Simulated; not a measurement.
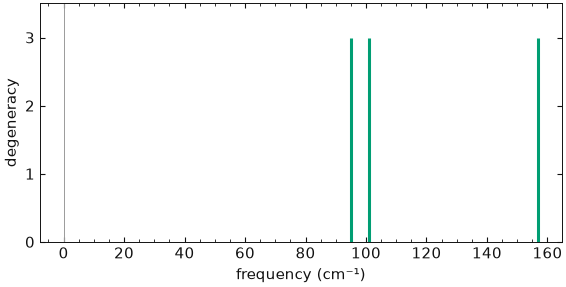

The plot gives the computed zone-centre optical phonon frequencies (the three acoustic modes are left out) for InAg₃, space group Pm-3m (No. 221).

Structure:
```yaml
crystal:
  lattice:
    - [4.11394, 0.00000, 0.00000]
    - [0.00000, 4.11394, 0.00000]
    - [0.00000, 0.00000, 4.11394]
  atoms:
    - { symbol: In, position: [0.00000, 0.00000, 0.00000] }
    - { symbol: Ag, position: [0.00000, 0.50000, 0.50000] }
    - { symbol: Ag, position: [0.50000, 0.00000, 0.50000] }
    - { symbol: Ag, position: [0.50000, 0.50000, 0.00000] }
```

How it was computed, with an electronic-structure code: harmonic phonon frequencies at the zone centre with atoms at rest in the given cell, without the long-range term of polar modes, the three translations left out, imaginary frequencies are negative; plane waves with PAW datasets, Γ-centred k mesh. Level: LDA, no spin polarisation.

wave cutoff 420 eV; k mesh 10×10×10; occupations Fermi–Dirac; smearing width 0.15 eV; volume relative to the relaxed cell 1.02; phonon method linear response.

### What do the frequencies say about stability?

No frequency is imaginary, so the structure is stable to these displacements (zone-boundary modes weren't tested here).

### Where does the highest mode lie?

The highest mode lies at 156.9 cm⁻¹.

### List the optical modes with their degeneracies.

95.1 (×3), 101.0 (×3), 156.9 (×3) cm⁻¹.

Keep in mind: metal sensitive to the k mesh.

Timing: the LDA phonon run behind this took 3.7 min (wall time) on one thread of Arm Neoverse V2, with a peak memory of 1.9 GiB. Launch command: `dft run input.yaml --threads 1 --pin off --max-ram 3072MiB --backend cpu --events-out ev --progress --plain --runs-dir out`. The host was shared with other jobs. The program was a development build.
